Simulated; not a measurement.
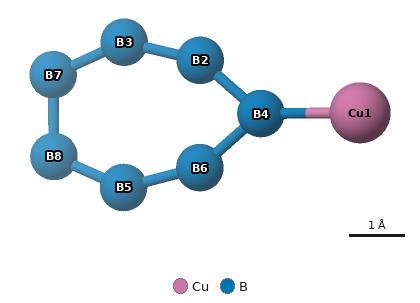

Figure 1. The input geometry (ball-and-stick view, seen at a tilt; atoms are numbered from 1 in the order of the input). Sticks mark near contacts.

## Geometry relaxation of CuB$_{7}$ (charge −1) (part 1 of 2)

CuB$_{7}$, charge −1, multiplicity 2, computed with UKS PBE-D4/def2-SVPD.

The geometry: GFN1-xTB start. Figures and captions count atoms from 1; the log counts them from 0 in places.

Output:
```
Functional definition: PBE
  name "PBE"
  cite "Perdew, Burke & Ernzerhof, Phys. Rev. Lett. 77, 3865 (1996) doi:10.1103/PhysRevLett.77.3865"
  parent pbe
  parameter kappa = 0.804
  parameter beta = 0.06672455060314922
  exchange = pbe_x(kappa = kappa, mu = beta*pi^2/3)
  correlation = pbe_c(beta = beta)
these checks for a lower state are left out or cut short: stability, starts, cluster_reference, orbital_swaps, neighbouring_geometries, increment
1513 factors; their error is unknown
mean field evaluation 1: about -48382.4896 eV, gradient 3.9e2 eV
mean field evaluation 2: about -46128.9755 eV, gradient 5.8e2 eV
mean field evaluation 4: about -46568.9213 eV, gradient 4.1e2 eV
mean field evaluation 8: about -49203.5557 eV, gradient 1.1e2 eV
mean field evaluation 16: about -49344.5356 eV, gradient 3.1e-1 eV
mean field -49344.49173058 eV, -1813.3766242009 hartree, gradient 1.5e-6 eV, S^2 0.758673; 0 other end points of the search recorded, 0 dependent functions left out
the calculation of the forces begins
reference -49344.49178175 eV, -1813.3766260815 hartree; 33, 32 occupied and 141, 142 virtual orbitals, 1513 factors
relax step   1: F+E_penalty+E_count = -49344.87607307 eV  Δ(F+E_penalty+E_count) = +0.000e0 eV  max|allowed force component| = 1.593e0 eV/Å  Δτ_max = 0.0000 Å  (77 SCF iters, accepted)
these checks for a lower state are left out or cut short: stability, starts, cluster_reference, orbital_swaps, neighbouring_geometries, increment
1513 factors; their error is unknown
mean field evaluation 32: about -49344.9551 eV, gradient 6.6e-5 eV
mean field -49344.95512289 eV, -1813.3936535544 hartree, gradient 2.1e-6 eV, S^2 0.761193; 0 other end points of the search recorded, 0 dependent functions left out
[... from here on the field's lines of each further geometry are left out, up to the last ...]
relax step   2: F+E_penalty+E_count = -49345.33328139 eV  Δ(F+E_penalty+E_count) = -4.572e-1 eV  max|allowed force component| = 1.210e0 eV/Å  Δτ_max = 0.1010 Å  (46 SCF iters, accepted)
relax step   3: F+E_penalty+E_count = -49345.71741486 eV  Δ(F+E_penalty+E_count) = -3.841e-1 eV  max|allowed force component| = 1.651e0 eV/Å  Δτ_max = 0.1951 Å  (39 SCF iters, accepted)
relax step   4: F+E_penalty+E_count = -49345.89660500 eV  Δ(F+E_penalty+E_count) = -1.792e-1 eV  max|allowed force component| = 1.434e0 eV/Å  Δτ_max = 0.0298 Å  (29 SCF iters, accepted)
relax step   5: F+E_penalty+E_count = -49346.30176982 eV  Δ(F+E_penalty+E_count) = -4.052e-1 eV  max|allowed force component| = 3.585e-1 eV/Å  Δτ_max = 0.1940 Å  (33 SCF iters, accepted)
relax step   6: F+E_penalty+E_count = -49346.33095237 eV  Δ(F+E_penalty+E_count) = -2.918e-2 eV  max|allowed force component| = 2.067e-1 eV/Å  Δτ_max = 0.0942 Å  (33 SCF iters, accepted)
relax step   7: F+E_penalty+E_count = -49346.33885744 eV  Δ(F+E_penalty+E_count) = -7.905e-3 eV  max|allowed force component| = 1.445e-1 eV/Å  Δτ_max = 0.0254 Å  (29 SCF iters, accepted)
relax step   8: F+E_penalty+E_count = -49346.34389510 eV  Δ(F+E_penalty+E_count) = -5.038e-3 eV  max|allowed force component| = 2.094e-1 eV/Å  Δτ_max = 0.0229 Å  (32 SCF iters, accepted)
relax step   9: F+E_penalty+E_count = -49346.35893635 eV  Δ(F+E_penalty+E_count) = -1.504e-2 eV  max|allowed force component| = 2.482e-1 eV/Å  Δτ_max = 0.0357 Å  (34 SCF iters, accepted)
relax step  10: F+E_penalty+E_count = -49346.52941554 eV  Δ(F+E_penalty+E_count) = -1.705e-1 eV  max|allowed force component| = 9.292e-1 eV/Å  Δτ_max = 0.1951 Å  (38 SCF iters, accepted)
relax step  11: F+E_penalty+E_count = -49346.89215323 eV  Δ(F+E_penalty+E_count) = -3.627e-1 eV  max|allowed force component| = 1.238e0 eV/Å  Δτ_max = 0.1950 Å  (39 SCF iters, accepted)
relax step  12: F+E_penalty+E_count = -49347.37512354 eV  Δ(F+E_penalty+E_count) = -4.830e-1 eV  max|allowed force component| = 1.110e0 eV/Å  Δτ_max = 0.1985 Å  (38 SCF iters, accepted)
relax step  13: F+E_penalty+E_count = -49347.57693994 eV  Δ(F+E_penalty+E_count) = -2.018e-1 eV  max|allowed force component| = 5.435e-1 eV/Å  Δτ_max = 0.1955 Å  (37 SCF iters, accepted)
relax step  14: F+E_penalty+E_count = -49347.59679380 eV  Δ(F+E_penalty+E_count) = -1.985e-2 eV  max|allowed force component| = 2.692e-1 eV/Å  Δτ_max = 0.0926 Å  (32 SCF iters, accepted)
relax step  15: F+E_penalty+E_count = -49347.60468362 eV  Δ(F+E_penalty+E_count) = -7.890e-3 eV  max|allowed force component| = 2.361e-1 eV/Å  Δτ_max = 0.0244 Å  (27 SCF iters, accepted)
relax step  16: F+E_penalty+E_count = -49347.60635534 eV  Δ(F+E_penalty+E_count) = -1.672e-3 eV  max|allowed force component| = 1.068e-1 eV/Å  Δτ_max = 0.0248 Å  (25 SCF iters, accepted)
the calculation of the forces begins
reference -49347.30334162 eV, -1813.4799490011 hartree; 33, 32 occupied and 141, 142 virtual orbitals, 1513 factors
relax step  17: F+E_penalty+E_count = -49347.60735921 eV  Δ(F+E_penalty+E_count) = -1.004e-3 eV  max|allowed force component| = 2.260e-2 eV/Å  Δτ_max = 0.0122 Å  (27 SCF iters, accepted)
these checks for a lower state are left out or cut short: stability, starts, cluster_reference, orbital_swaps, neighbouring_geometries, increment
1513 factors; their error is unknown
mean field evaluation 160: about -49347.3033 eV, gradient 4.5e-5 eV
mean field -49347.30326621 eV, -1813.4799462297 hartree, gradient 1.7e-6 eV, S^2 0.773488; 0 other end points of the search recorded, 0 dependent functions left out
the calculation of the forces begins
reference -49347.30331695 eV, -1813.4799480944 hartree; 33, 32 occupied and 141, 142 virtual orbitals, 1513 factors
relax step  18: F+E_penalty+E_count = -49347.60740030 eV  Δ(F+E_penalty+E_count) = -4.109e-5 eV  max|allowed force component| = 2.395e-3 eV/Å  Δτ_max = 0.0037 Å  (27 SCF iters, accepted)
```

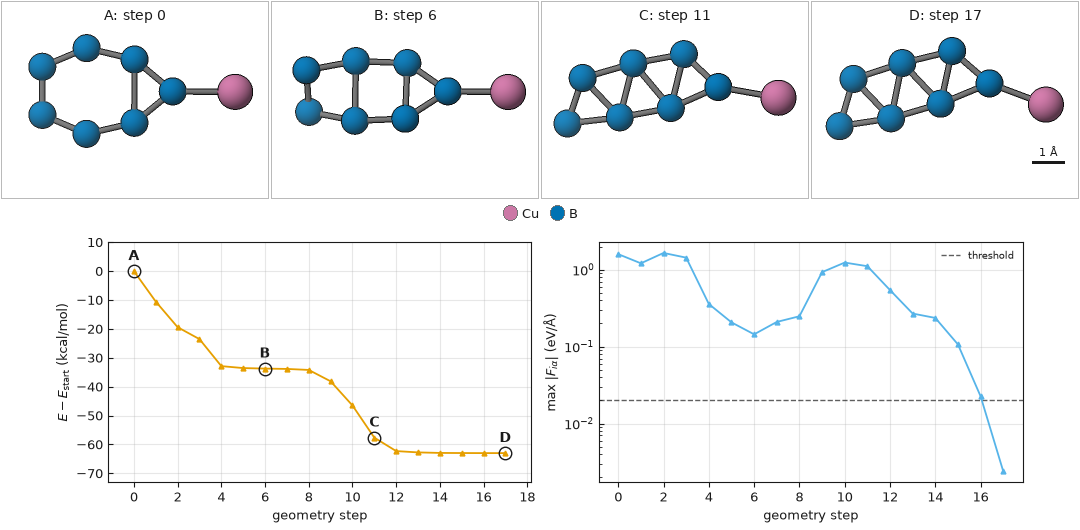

Figure 2. Frames of the relaxation (ball-and-stick view, seen on its broad side) above the curves, on which the letters mark them (the first geometry is step 0 here and step 1 in the log).

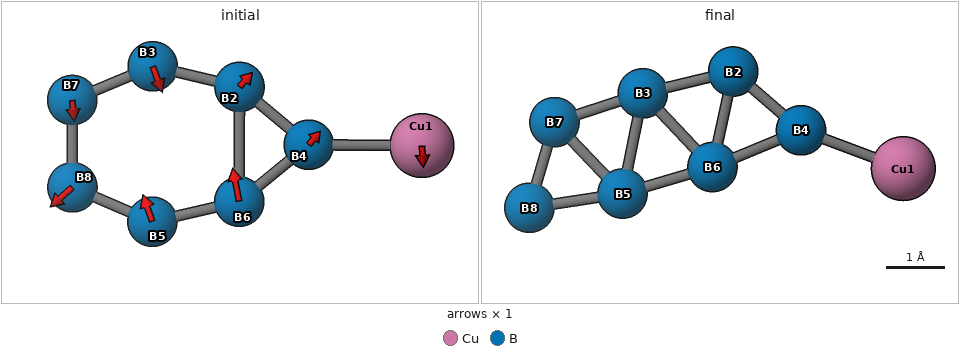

Figure 3. Before (left) and after (right) the relaxation, at one scale (ball-and-stick view, seen on its broad side). The red arrows give the displacements, at true length. The energy falls by 63.0 kcal/mol in 17 geometry steps. The largest force component goes from 1.6 to 0.0024 eV/Å. B6 moves most after the best rigid fit: 0.61 Å. By element the largest moves are B 0.61 Å, Cu 0.40 Å. Distances before and after: B3–B6 2.774 → 1.753 Å, B3–B5 2.682 → 1.768 Å, B5–B7 2.515 → 1.705 Å, B2–B6 1.981 → 1.690 Å. New bonds form: B3–B5 (2.68 → 1.77 Å), B3–B6 (2.77 → 1.75 Å), B5–B7 (2.52 → 1.71 Å). Among the angles that change: B5–B8–B7 112.6° → 64.7°, B3–B2–B6 102.8° → 64.0°, B2–B3–B7 144.2° → 175.5°. (Atoms are counted from 1 in the order of the input.)

```
Total energy: -49347.60745104 eV, -1813.4911248158 hartree
Atom 0 at     0.513734    -3.743596     0.092278 Å, force    -0.000664     0.001676     0.000075 eV/Å
Atom 1 at     1.413448    -0.472009    -0.041921 Å, force    -0.001435    -0.001587    -0.000817 eV/Å
Atom 2 at     0.662986     0.962740    -0.055657 Å, force     0.000005     0.002395     0.001707 eV/Å
Atom 3 at     0.718913    -1.859052     0.027354 Å, force    -0.000027     0.001133    -0.000448 eV/Å
Atom 4 at    -1.101923     0.891137     0.016677 Å, force    -0.000532    -0.000499     0.000422 eV/Å
Atom 5 at    -0.274178    -0.516855     0.025977 Å, force     0.001744    -0.000699     0.000196 eV/Å
Atom 6 at    -0.196837     2.334008    -0.062056 Å, force     0.001371    -0.001316    -0.000778 eV/Å
Atom 7 at    -1.736163     2.403626    -0.002652 Å, force    -0.000461    -0.001102    -0.000358 eV/Å
Dipole moment:     0.274725    -2.036245     0.050139 e Å
Checks for a lower state left out: stability, starts, cluster_reference, orbital_swaps, neighbouring_geometries, increment
```

Trajectory as extended XYZ (Å, eV, eV/Å), 18 frames, from step=1 to step=18:
```
8
Properties=species:S:1:pos:R:3:forces:R:3 step=1 energy=-49344.87607
Cu    0.9299   -3.6167    0.0595   -0.1805   0.6990  -0.0150
B     1.1011   -0.2926   -0.0184   -0.3640  -1.5932  -0.0666
B     1.0598    1.2576   -0.0551    0.3191   0.3449  -0.0259
B     0.4413   -1.7076    0.0222    0.3523  -1.3205   0.0265
B    -1.5371    0.5910    0.0306   -0.4441   0.1517   0.0186
B    -0.8175   -0.7831    0.0322    1.0816  -1.2156   0.1056
B     0.1421    2.4630   -0.0280   -0.0390   1.5535   0.1371
B    -1.3196    2.0884   -0.0430   -0.7255   1.3802  -0.1803
8
Properties=species:S:1:pos:R:3:forces:R:3 step=2 energy=-49345.33328
Cu    0.9394   -3.6536    0.0612   -0.0712   0.2748  -0.0072
B     1.0795   -0.3362   -0.0600   -0.8445  -0.9671  -0.1707
B     1.0019    1.2583   -0.0611   -0.7702  -0.0529  -0.0266
B     0.4590   -1.7751    0.0250    0.1812  -0.6862   0.0142
B    -1.4866    0.6199    0.0316    0.7039   0.3344   0.0177
B    -0.7780   -0.8100    0.0720    1.2105  -0.4386   0.1929
B     0.1290    2.5381    0.0382   -0.4205   0.7054   0.3736
B    -1.3442    2.1587   -0.1071    0.0108   0.8303  -0.3938
8
Properties=species:S:1:pos:R:3:forces:R:3 step=3 energy=-49345.71741
Cu    0.9574   -3.7233    0.0639    0.0848  -0.3306   0.0064
B     1.0349   -0.4184   -0.1423   -0.6571   0.7240   0.1606
B     0.8835    1.2568   -0.0723   -1.6508  -0.3513   0.0361
B     0.4923   -1.9024    0.0299   -0.1681   0.6877  -0.0212
B    -1.3821    0.6766    0.0346    1.6179   0.4579   0.0015
B    -0.6999   -0.8587    0.1522    0.2177   0.9641  -0.1834
B     0.1018    2.6783    0.1711   -0.9487  -1.4244  -0.3605
B    -1.3880    2.2911   -0.2372    1.5044  -0.7274   0.3604
8
Properties=species:S:1:pos:R:3:forces:R:3 step=4 energy=-49345.89661
Cu    0.9552   -3.7151    0.0631    0.0618  -0.2420   0.0040
B     1.0321   -0.4068   -0.1432   -0.6335   0.4740   0.0924
B     0.8566    1.2475   -0.0794   -1.4300  -0.3667   0.0615
B     0.4882   -1.8870    0.0286   -0.1136   0.4724  -0.0129
B    -1.3545    0.6818    0.0445    1.4344   0.3476  -0.0360
B    -0.7027   -0.8467    0.1543    0.3201   0.7324  -0.1086
B     0.0934    2.6532    0.1809   -0.6475  -0.9506  -0.2196
B    -1.3684    2.2731   -0.2489    1.0083  -0.4671   0.2193
8
Properties=species:S:1:pos:R:3:forces:R:3 step=5 energy=-49346.30177
Cu    0.9559   -3.7185    0.0626    0.0175  -0.0746  -0.0006
B     0.9972   -0.3954   -0.1648    0.0401   0.1312  -0.0886
B     0.6702    1.1951   -0.0911   -0.0971  -0.2513  -0.0259
B     0.4868   -1.8801    0.0274   -0.0443   0.1887  -0.0029
B    -1.1671    0.7280    0.0596    0.2124  -0.1162   0.0411
B    -0.6759   -0.8170    0.1763   -0.0884   0.1165   0.0849
B     0.0569    2.6224    0.2278    0.3184   0.0750   0.2760
B    -1.3240    2.2655   -0.2978   -0.3585  -0.0693  -0.2839
```

Run time: the PBE-D4/def2-SVPD relaxation behind this (8 atoms in its input) took 62 s of wall time on 4 threads of Arm Neoverse V2. The command was `dft run in.yaml --threads 4 --pin off --events-out ev --progress --plain --max-ram 4787MiB`. The host was shared with other jobs. The program was a development build.
